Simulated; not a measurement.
# Si2 (triplet): PBE, BLYP, r2SCAN, B97M-V, PBE0, B3LYP over vertical spin and charge gaps, def2-QZVPP

Aim: run Si2 (triplet) with these functionals over vertical spin and charge gaps, and hold them against the top wave-function level at the same points.

The runs use an electronic-structure code, Gaussian basis; def2-QZVPP, all electrons in the functionals.

The runs, in order: PBE, BLYP, r2SCAN, B97M-V, PBE0, B3LYP, at charge 0, triplet; charge 0, singlet; charge 0, quintet; charge 1, doublet; charge 1, quartet.

2 further runs of the same task are left out: 2 set aside as unsound or not needed. Runs told in other sessions of the task aren't counted.

## Step 1: What is computed

The geometry is a PBE0/def2-TZVP stationary point (not a proven minimum).

2 atoms, charge 0, spin multiplicity 3.

Atoms are counted from 1 here; the program's logs count them from 0.

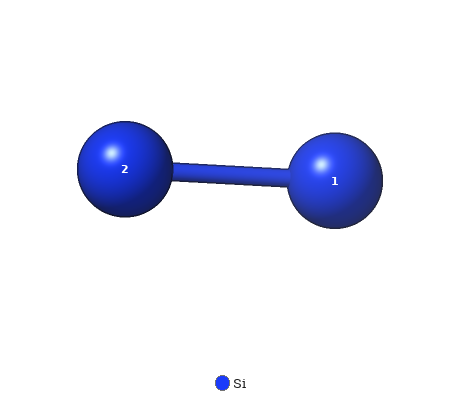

The structure; silicon blue; atoms are numbered from 1 in the order of the file.

No dispersion term is added; B97M-V holds VV10 nonlocal correlation. B3LYP takes the VWN-RPA correlation.

The geometry shown and the zero of energy belong to the point charge 0, triplet. The yardstick, UCCSD(T), and other wave-function levels (R restricted, U unrestricted, valence and pair active spaces) come from earlier runs.

## Step 2: PBE, charge 0, triplet

in.yaml

```yaml
crystal:
  periodic: [false, false, false]
  atoms:
    - {symbol: Si, position_ang: [0.000000, 0.000000, 0.000000]}
    - {symbol: Si, position_ang: [0.000000, 0.000000, 2.254714]}
basis:
  gaussian: {orbitals: "def2-QZVPP.json"}
magnetization: {spin_polarized: true, initial_magnetization: 2}
hamiltonian: {xc: {name: PBE}}
output: {orbitals: {seedname: orbitals}}
```

The run is started by

```console
$ dft run in.yaml --threads 1 --pin off --events-out ev --progress --plain --max-ram 2393MiB
```

Standard output (excerpt; [...] marks lines left out):

```text
Functional definition: PBE
  name "PBE"
  cite "Perdew, Burke & Ernzerhof, Phys. Rev. Lett. 77, 3865 (1996) doi:10.1103/PhysRevLett.77.3865"
  parent pbe
[...]
706 factors; their error is unknown
[...]
mean field -15744.40051712 eV, -578.5960470661 hartree, gradient 2.8e-6 eV, S^2 2.006864; 5 other end points of the search recorded, 0 dependent functions left out
reference -15744.40055021 eV, -578.5960482823 hartree; 15, 13 occupied and 125, 127 virtual orbitals, 706 factors
Total energy: -15744.40055021 eV, -578.5960482823 hartree
```

It took 9.5 s on 1 thread of Arm Neoverse V2, shared host; peak memory 0.28 GiB.

From the report: ⟨S²⟩ of the determinant 2.007 (pure triplet: 2.00).

## Step 3: PBE, charge 0, singlet

Changes to in.yaml since step 2:

```diff
@@ -7,3 +7,3 @@
   gaussian: {orbitals: "def2-QZVPP.json"}
-magnetization: {spin_polarized: true, initial_magnetization: 2}
+magnetization: {spin_polarized: true, initial_magnetization: 0}
 hamiltonian: {xc: {name: PBE}}
```

Launched as before.

Standard output (excerpt; [...] marks lines left out):

```text
Functional definition: PBE
  name "PBE"
  cite "Perdew, Burke & Ernzerhof, Phys. Rev. Lett. 77, 3865 (1996) doi:10.1103/PhysRevLett.77.3865"
  parent pbe
[...]
706 factors; their error is unknown
[...]
mean field -15744.21323357 eV, -578.5891645227 hartree, gradient 6.3e-6 eV, S^2 1.009673; 19 other end points of the search recorded, 0 dependent functions left out
reference -15744.21326502 eV, -578.5891656785 hartree; 14, 14 occupied and 126, 126 virtual orbitals, 706 factors
Total energy: -15744.21326502 eV, -578.5891656785 hartree
```

It took 59 s on 1 thread of Arm Neoverse V2, shared host; peak memory 0.28 GiB.

From the report: ⟨S²⟩ of the determinant 1.010 (pure singlet: 0.00). The determinant of PBE (⟨S²⟩ 1.01) is far from a pure spin state, so its energy mixes those of several spin states; that is harmless only where they are near-degenerate.

From charge 0, triplet: +18.1 kJ/mol.

## Step 4: PBE, charge 0, quintet

Changes to in.yaml since step 3:

```diff
@@ -7,3 +7,3 @@
   gaussian: {orbitals: "def2-QZVPP.json"}
-magnetization: {spin_polarized: true, initial_magnetization: 0}
+magnetization: {spin_polarized: true, initial_magnetization: 4}
 hamiltonian: {xc: {name: PBE}}
```

Same command.

Standard output (excerpt; [...] marks lines left out):

```text
Functional definition: PBE
  name "PBE"
  cite "Perdew, Burke & Ernzerhof, Phys. Rev. Lett. 77, 3865 (1996) doi:10.1103/PhysRevLett.77.3865"
  parent pbe
[...]
706 factors; their error is unknown
[...]
mean field -15742.88922265 eV, -578.5405080188 hartree, gradient 3.7e-6 eV, S^2 6.001891; 1 other end points of the search recorded, 0 dependent functions left out
reference -15742.88925829 eV, -578.5405093285 hartree; 16, 12 occupied and 124, 128 virtual orbitals, 706 factors
Total energy: -15742.88925829 eV, -578.5405093285 hartree
```

It took 3.6 s on 1 thread of Arm Neoverse V2, shared host.

From the report: ⟨S²⟩ of the determinant 6.002 (pure quintet: 6.00).

From charge 0, triplet: +145.8 kJ/mol.

## Step 5: PBE, charge 1, doublet

Changes to in.yaml since step 4:

```diff
@@ -7,3 +7,4 @@
   gaussian: {orbitals: "def2-QZVPP.json"}
-magnetization: {spin_polarized: true, initial_magnetization: 4}
+total_charge: 1
+magnetization: {spin_polarized: true, initial_magnetization: 1}
 hamiltonian: {xc: {name: PBE}}
```

Launched as before.

Standard output (excerpt; [...] marks lines left out):

```text
Functional definition: PBE
  name "PBE"
  cite "Perdew, Burke & Ernzerhof, Phys. Rev. Lett. 77, 3865 (1996) doi:10.1103/PhysRevLett.77.3865"
  parent pbe
[...]
706 factors; their error is unknown
[...]
mean field -15736.27542327 eV, -578.2974553748 hartree, gradient 9.3e-7 eV, S^2 1.773289; 12 other end points of the search recorded, 0 dependent functions left out
reference -15736.27546406 eV, -578.2974568737 hartree; 14, 13 occupied and 126, 127 virtual orbitals, 706 factors
Total energy: -15736.27546406 eV, -578.2974568737 hartree
```

It took 28 s on 1 thread of Arm Neoverse V2, shared host; peak memory 0.28 GiB.

From the report: ⟨S²⟩ of the determinant 1.773 (pure doublet: 0.75). The determinant of PBE (⟨S²⟩ 1.77) is far from a pure spin state, so its energy mixes those of several spin states; that is harmless only where they are near-degenerate.

From charge 0, triplet: +784.0 kJ/mol.

## Step 6: PBE, charge 1, quartet

Changes to in.yaml since step 5:

```diff
@@ -8,3 +8,3 @@
 total_charge: 1
-magnetization: {spin_polarized: true, initial_magnetization: 1}
+magnetization: {spin_polarized: true, initial_magnetization: 3}
 hamiltonian: {xc: {name: PBE}}
```

The command is unchanged.

Standard output (excerpt; [...] marks lines left out):

```text
Functional definition: PBE
  name "PBE"
  cite "Perdew, Burke & Ernzerhof, Phys. Rev. Lett. 77, 3865 (1996) doi:10.1103/PhysRevLett.77.3865"
  parent pbe
[...]
706 factors; their error is unknown
[...]
mean field -15736.61403388 eV, -578.3098990850 hartree, gradient 5.2e-6 eV, S^2 3.750519; 0 other end points of the search recorded, 0 dependent functions left out
reference -15736.61407810 eV, -578.3099007101 hartree; 15, 12 occupied and 125, 128 virtual orbitals, 706 factors
Total energy: -15736.61407810 eV, -578.3099007101 hartree
```

Wall time 2.3 s (1 thread of Arm Neoverse V2, shared host).

From the report: ⟨S²⟩ of the determinant 3.751 (pure quartet: 3.75).

From charge 0, triplet: +751.3 kJ/mol.

## Step 7: BLYP, charge 0, triplet

in.yaml

```yaml
crystal:
  periodic: [false, false, false]
  atoms:
    - {symbol: Si, position_ang: [0.000000, 0.000000, 0.000000]}
    - {symbol: Si, position_ang: [0.000000, 0.000000, 2.254714]}
basis:
  gaussian: {orbitals: "def2-QZVPP.json"}
magnetization: {spin_polarized: true, initial_magnetization: 2}
hamiltonian: {xc: {name: BLYP}}
```

The command is unchanged.

Standard output (excerpt; [...] marks lines left out):

```text
Functional definition: BLYP
  name "BLYP"
  cite "Becke, Phys. Rev. A 38, 3098 (1988) doi:10.1103/PhysRevA.38.3098"
  cite "Lee, Yang & Parr, Phys. Rev. B 37, 785 (1988) doi:10.1103/PhysRevB.37.785"
[...]
706 factors; their error is unknown
[...]
mean field -15752.65437297 eV, -578.8993706740 hartree, gradient 3.0e-6 eV, S^2 2.004444; 4 other end points of the search recorded, 0 dependent functions left out
reference -15752.65461151 eV, -578.8993794403 hartree; 15, 13 occupied and 125, 127 virtual orbitals, 706 factors
Total energy: -15752.65461151 eV, -578.8993794403 hartree
```

It took 10 s on 1 thread of Arm Neoverse V2, shared host; peak memory 0.28 GiB.

From the report: ⟨S²⟩ of the determinant 2.004 (pure triplet: 2.00).

## Step 8: BLYP, charge 0, singlet

Changes to in.yaml since step 7:

```diff
@@ -7,3 +7,3 @@
   gaussian: {orbitals: "def2-QZVPP.json"}
-magnetization: {spin_polarized: true, initial_magnetization: 2}
+magnetization: {spin_polarized: true, initial_magnetization: 0}
 hamiltonian: {xc: {name: BLYP}}
```

Same command.

Standard output (excerpt; [...] marks lines left out):

```text
Functional definition: BLYP
  name "BLYP"
  cite "Becke, Phys. Rev. A 38, 3098 (1988) doi:10.1103/PhysRevA.38.3098"
  cite "Lee, Yang & Parr, Phys. Rev. B 37, 785 (1988) doi:10.1103/PhysRevB.37.785"
[...]
706 factors; their error is unknown
[...]
mean field -15752.52724530 eV, -578.8946988182 hartree, gradient 1.9e-6 eV, S^2 1.006727; 15 other end points of the search recorded, 0 dependent functions left out
reference -15752.52748217 eV, -578.8947075230 hartree; 14, 14 occupied and 126, 126 virtual orbitals, 706 factors
Total energy: -15752.52748217 eV, -578.8947075230 hartree
```

It took 42 s on 1 thread of Arm Neoverse V2, shared host; peak memory 0.28 GiB.

From the report: ⟨S²⟩ of the determinant 1.007 (pure singlet: 0.00). The determinant of BLYP (⟨S²⟩ 1.01) is far from a pure spin state, so its energy mixes those of several spin states; that is harmless only where they are near-degenerate.

From charge 0, triplet: +12.3 kJ/mol.

## Step 9: BLYP, charge 0, quintet

Changes to in.yaml since step 8:

```diff
@@ -7,3 +7,3 @@
   gaussian: {orbitals: "def2-QZVPP.json"}
-magnetization: {spin_polarized: true, initial_magnetization: 0}
+magnetization: {spin_polarized: true, initial_magnetization: 4}
 hamiltonian: {xc: {name: BLYP}}
```

The command is unchanged.

Standard output (excerpt; [...] marks lines left out):

```text
Functional definition: BLYP
  name "BLYP"
  cite "Becke, Phys. Rev. A 38, 3098 (1988) doi:10.1103/PhysRevA.38.3098"
  cite "Lee, Yang & Parr, Phys. Rev. B 37, 785 (1988) doi:10.1103/PhysRevB.37.785"
[...]
706 factors; their error is unknown
[...]
mean field -15750.96885822 eV, -578.8374291493 hartree, gradient 7.7e-6 eV, S^2 6.001685; 1 other end points of the search recorded, 0 dependent functions left out
reference -15750.96909440 eV, -578.8374378288 hartree; 16, 12 occupied and 124, 128 virtual orbitals, 706 factors
Total energy: -15750.96909440 eV, -578.8374378288 hartree
```

Wall time 3.4 s (1 thread of Arm Neoverse V2, shared host).

From the report: ⟨S²⟩ of the determinant 6.002 (pure quintet: 6.00).

From charge 0, triplet: +162.6 kJ/mol.

## Step 10: BLYP, charge 1, doublet

Changes to in.yaml since step 9:

```diff
@@ -7,3 +7,4 @@
   gaussian: {orbitals: "def2-QZVPP.json"}
-magnetization: {spin_polarized: true, initial_magnetization: 4}
+total_charge: 1
+magnetization: {spin_polarized: true, initial_magnetization: 1}
 hamiltonian: {xc: {name: BLYP}}
```

Launched as before.

Standard output (excerpt; [...] marks lines left out):

```text
Functional definition: BLYP
  name "BLYP"
  cite "Becke, Phys. Rev. A 38, 3098 (1988) doi:10.1103/PhysRevA.38.3098"
  cite "Lee, Yang & Parr, Phys. Rev. B 37, 785 (1988) doi:10.1103/PhysRevB.37.785"
[...]
706 factors; their error is unknown
[...]
mean field -15744.72536910 eV, -578.6079851562 hartree, gradient 8.6e-6 eV, S^2 1.750607; 23 other end points of the search recorded, 0 dependent functions left out
reference -15744.72562426 eV, -578.6079945334 hartree; 14, 13 occupied and 126, 127 virtual orbitals, 706 factors
Total energy: -15744.72562426 eV, -578.6079945334 hartree
```

Run time: 41 s. Hardware: 1 thread of Arm Neoverse V2, shared host; peak memory 0.28 GiB.

From the report: ⟨S²⟩ of the determinant 1.751 (pure doublet: 0.75). The determinant of BLYP (⟨S²⟩ 1.75) is far from a pure spin state, so its energy mixes those of several spin states; that is harmless only where they are near-degenerate.

From charge 0, triplet: +765.0 kJ/mol.

## Step 11: BLYP, charge 1, quartet

Changes to in.yaml since step 10:

```diff
@@ -8,3 +8,3 @@
 total_charge: 1
-magnetization: {spin_polarized: true, initial_magnetization: 1}
+magnetization: {spin_polarized: true, initial_magnetization: 3}
 hamiltonian: {xc: {name: BLYP}}
```

Launched as before.

Standard output (excerpt; [...] marks lines left out):

```text
Functional definition: BLYP
  name "BLYP"
  cite "Becke, Phys. Rev. A 38, 3098 (1988) doi:10.1103/PhysRevA.38.3098"
  cite "Lee, Yang & Parr, Phys. Rev. B 37, 785 (1988) doi:10.1103/PhysRevB.37.785"
[...]
706 factors; their error is unknown
[...]
mean field -15744.98835841 eV, -578.6176498353 hartree, gradient 6.4e-6 eV, S^2 3.750551; 0 other end points of the search recorded, 0 dependent functions left out
reference -15744.98861904 eV, -578.6176594131 hartree; 15, 12 occupied and 125, 128 virtual orbitals, 706 factors
Total energy: -15744.98861904 eV, -578.6176594131 hartree
```

Run time: 2.6 s. Hardware: 1 thread of Arm Neoverse V2, shared host.

From the report: ⟨S²⟩ of the determinant 3.751 (pure quartet: 3.75).

From charge 0, triplet: +739.7 kJ/mol.

## Step 12: r2SCAN, charge 0, triplet

in.yaml

```yaml
crystal:
  periodic: [false, false, false]
  atoms:
    - {symbol: Si, position_ang: [0.000000, 0.000000, 0.000000]}
    - {symbol: Si, position_ang: [0.000000, 0.000000, 2.254714]}
basis:
  gaussian: {orbitals: "def2-QZVPP.json"}
magnetization: {spin_polarized: true, initial_magnetization: 2}
hamiltonian: {xc: {name: r2SCAN}}
```

Same command.

Standard output (excerpt; [...] marks lines left out):

```text
Functional definition: r2SCAN
  name "r2SCAN"
  cite "Furness, Kaplan, Ning, Perdew & Sun, J. Phys. Chem. Lett. 11, 8208 (2020) doi:10.1021/acs.jpclett.0c02405"
  cite "Furness, Kaplan, Ning, Perdew & Sun, J. Phys. Chem. Lett. 11, 9248 (2020) doi:10.1021/acs.jpclett.0c03077"
  parent r2scan
[...]
706 factors; their error is unknown
[...]
mean field -15750.66161198 eV, -578.8261380585 hartree, gradient 1.3e-6 eV, S^2 2.012896; 5 other end points of the search recorded, 0 dependent functions left out
reference -15750.66162760 eV, -578.8261386325 hartree; 15, 13 occupied and 125, 127 virtual orbitals, 706 factors
Total energy: -15750.66162760 eV, -578.8261386325 hartree
```

Run time: 24 s. Hardware: 1 thread of Arm Neoverse V2, shared host; peak memory 0.3 GiB.

From the report: ⟨S²⟩ of the determinant 2.013 (pure triplet: 2.00).

## Step 13: r2SCAN, charge 0, singlet

Changes to in.yaml since step 12:

```diff
@@ -7,3 +7,3 @@
   gaussian: {orbitals: "def2-QZVPP.json"}
-magnetization: {spin_polarized: true, initial_magnetization: 2}
+magnetization: {spin_polarized: true, initial_magnetization: 0}
 hamiltonian: {xc: {name: r2SCAN}}
```

Same command.

Standard output (excerpt; [...] marks lines left out):

```text
Functional definition: r2SCAN
  name "r2SCAN"
  cite "Furness, Kaplan, Ning, Perdew & Sun, J. Phys. Chem. Lett. 11, 8208 (2020) doi:10.1021/acs.jpclett.0c02405"
  cite "Furness, Kaplan, Ning, Perdew & Sun, J. Phys. Chem. Lett. 11, 9248 (2020) doi:10.1021/acs.jpclett.0c03077"
  parent r2scan
[...]
706 factors; their error is unknown
[...]
mean field -15750.57070645 eV, -578.8227973417 hartree, gradient 1.1e-6 eV, S^2 1.020365; 8 other end points of the search recorded, 0 dependent functions left out
reference -15750.57072222 eV, -578.8227979211 hartree; 14, 14 occupied and 126, 126 virtual orbitals, 706 factors
Total energy: -15750.57072222 eV, -578.8227979211 hartree
```

Run time: 98 s. Hardware: 1 thread of Arm Neoverse V2, shared host; peak memory 0.33 GiB.

From the report: ⟨S²⟩ of the determinant 1.020 (pure singlet: 0.00). The determinant of r2SCAN (⟨S²⟩ 1.02) is far from a pure spin state, so its energy mixes those of several spin states; that is harmless only where they are near-degenerate.

From charge 0, triplet: +8.8 kJ/mol.

## Step 14: r2SCAN, charge 0, quintet

Changes to in.yaml since step 13:

```diff
@@ -7,3 +7,3 @@
   gaussian: {orbitals: "def2-QZVPP.json"}
-magnetization: {spin_polarized: true, initial_magnetization: 0}
+magnetization: {spin_polarized: true, initial_magnetization: 4}
 hamiltonian: {xc: {name: r2SCAN}}
```

Launched as before.

Standard output (excerpt; [...] marks lines left out):

```text
Functional definition: r2SCAN
  name "r2SCAN"
  cite "Furness, Kaplan, Ning, Perdew & Sun, J. Phys. Chem. Lett. 11, 8208 (2020) doi:10.1021/acs.jpclett.0c02405"
  cite "Furness, Kaplan, Ning, Perdew & Sun, J. Phys. Chem. Lett. 11, 9248 (2020) doi:10.1021/acs.jpclett.0c03077"
  parent r2scan
[...]
706 factors; their error is unknown
[...]
mean field -15749.22391147 eV, -578.7733035393 hartree, gradient 2.0e-5 eV, S^2 6.003645; 1 other end points of the search recorded, 0 dependent functions left out
reference -15749.22392779 eV, -578.7733041390 hartree; 16, 12 occupied and 124, 128 virtual orbitals, 706 factors
Total energy: -15749.22392779 eV, -578.7733041390 hartree
```

It took 8.5 s on 1 thread of Arm Neoverse V2, shared host.

From the report: ⟨S²⟩ of the determinant 6.004 (pure quintet: 6.00).

From charge 0, triplet: +138.7 kJ/mol.

## Step 15: r2SCAN, charge 1, doublet

Changes to in.yaml since step 14:

```diff
@@ -7,3 +7,4 @@
   gaussian: {orbitals: "def2-QZVPP.json"}
-magnetization: {spin_polarized: true, initial_magnetization: 4}
+total_charge: 1
+magnetization: {spin_polarized: true, initial_magnetization: 1}
 hamiltonian: {xc: {name: r2SCAN}}
```

Launched as before.

Standard output (excerpt; [...] marks lines left out):

```text
Functional definition: r2SCAN
  name "r2SCAN"
  cite "Furness, Kaplan, Ning, Perdew & Sun, J. Phys. Chem. Lett. 11, 8208 (2020) doi:10.1021/acs.jpclett.0c02405"
  cite "Furness, Kaplan, Ning, Perdew & Sun, J. Phys. Chem. Lett. 11, 9248 (2020) doi:10.1021/acs.jpclett.0c03077"
  parent r2scan
[...]
706 factors; their error is unknown
[...]
mean field -15742.60420084 eV, -578.5300336606 hartree, gradient 9.2e-6 eV, S^2 1.818459; 13 other end points of the search recorded, 0 dependent functions left out
reference -15742.60421792 eV, -578.5300342883 hartree; 14, 13 occupied and 126, 127 virtual orbitals, 706 factors
Total energy: -15742.60421792 eV, -578.5300342883 hartree
```

Run time: 64 s. Hardware: 1 thread of Arm Neoverse V2, shared host; peak memory 0.34 GiB.

From the report: ⟨S²⟩ of the determinant 1.818 (pure doublet: 0.75). The determinant of r2SCAN (⟨S²⟩ 1.82) is far from a pure spin state, so its energy mixes those of several spin states; that is harmless only where they are near-degenerate.

From charge 0, triplet: +777.4 kJ/mol.

## Step 16: r2SCAN, charge 1, quartet

Changes to in.yaml since step 15:

```diff
@@ -8,3 +8,3 @@
 total_charge: 1
-magnetization: {spin_polarized: true, initial_magnetization: 1}
+magnetization: {spin_polarized: true, initial_magnetization: 3}
 hamiltonian: {xc: {name: r2SCAN}}
```

Launched as before.

Standard output (excerpt; [...] marks lines left out):

```text
Functional definition: r2SCAN
  name "r2SCAN"
  cite "Furness, Kaplan, Ning, Perdew & Sun, J. Phys. Chem. Lett. 11, 8208 (2020) doi:10.1021/acs.jpclett.0c02405"
  cite "Furness, Kaplan, Ning, Perdew & Sun, J. Phys. Chem. Lett. 11, 9248 (2020) doi:10.1021/acs.jpclett.0c03077"
  parent r2scan
[...]
706 factors; their error is unknown
[...]
mean field -15742.82542613 eV, -578.5381635399 hartree, gradient 1.3e-5 eV, S^2 3.750937; 0 other end points of the search recorded, 0 dependent functions left out
reference -15742.82544391 eV, -578.5381641935 hartree; 15, 12 occupied and 125, 128 virtual orbitals, 706 factors
Total energy: -15742.82544391 eV, -578.5381641935 hartree
```

Wall time 6 s (1 thread of Arm Neoverse V2, shared host).

From the report: ⟨S²⟩ of the determinant 3.751 (pure quartet: 3.75).

From charge 0, triplet: +756.1 kJ/mol.

## Step 17: B97M-V, charge 0, triplet

in.yaml

```yaml
crystal:
  periodic: [false, false, false]
  atoms:
    - {symbol: Si, position_ang: [0.000000, 0.000000, 0.000000]}
    - {symbol: Si, position_ang: [0.000000, 0.000000, 2.254714]}
basis:
  gaussian: {orbitals: "def2-QZVPP.json"}
magnetization: {spin_polarized: true, initial_magnetization: 2}
hamiltonian: {xc: {name: B97M-V}}
```

Same command.

Standard output (excerpt; [...] marks lines left out):

```text
Functional definition: B97M-V
  name "B97M-V"
  cite "Mardirossian & Head-Gordon, J. Chem. Phys. 142, 074111 (2015) doi:10.1063/1.4907719"
  cite "Becke, J. Chem. Phys. 107, 8554 (1997) doi:10.1063/1.475007"
  cite "Vydrov & Van Voorhis, J. Chem. Phys. 133, 244103 (2010) doi:10.1063/1.3521275"
  # Of w^i u^j: cxij and so on, Table III.
[...]
  gx(w, u) = cx00 + cx01*u + cx02*u^2 + (cx10 + cx11*u)*w
[...]
  gos(w, u) = cos00 + cos01*u + cos03*u^3 + cos10*w + cos32*w^3*u^2
[...]
      + integral(e_c_pw_mod_opposite_spin*gos(b97_w_opposite, b97_u_opposite)) + vv10(b, c)
706 factors; their error is unknown
[...]
mean field -15748.20634620 eV, -578.7359087050 hartree, gradient 4.5e-6 eV, S^2 2.009280; 5 other end points of the search recorded, 0 dependent functions left out
reference -15748.20639324 eV, -578.7359104337 hartree; 15, 13 occupied and 125, 127 virtual orbitals, 706 factors
Total energy: -15748.20639324 eV, -578.7359104337 hartree
```

Run time: 37 s. Hardware: 1 thread of Arm Neoverse V2, shared host; peak memory 0.35 GiB.

From the report: ⟨S²⟩ of the determinant 2.009 (pure triplet: 2.00).

(Continued in part 2 of 2.)
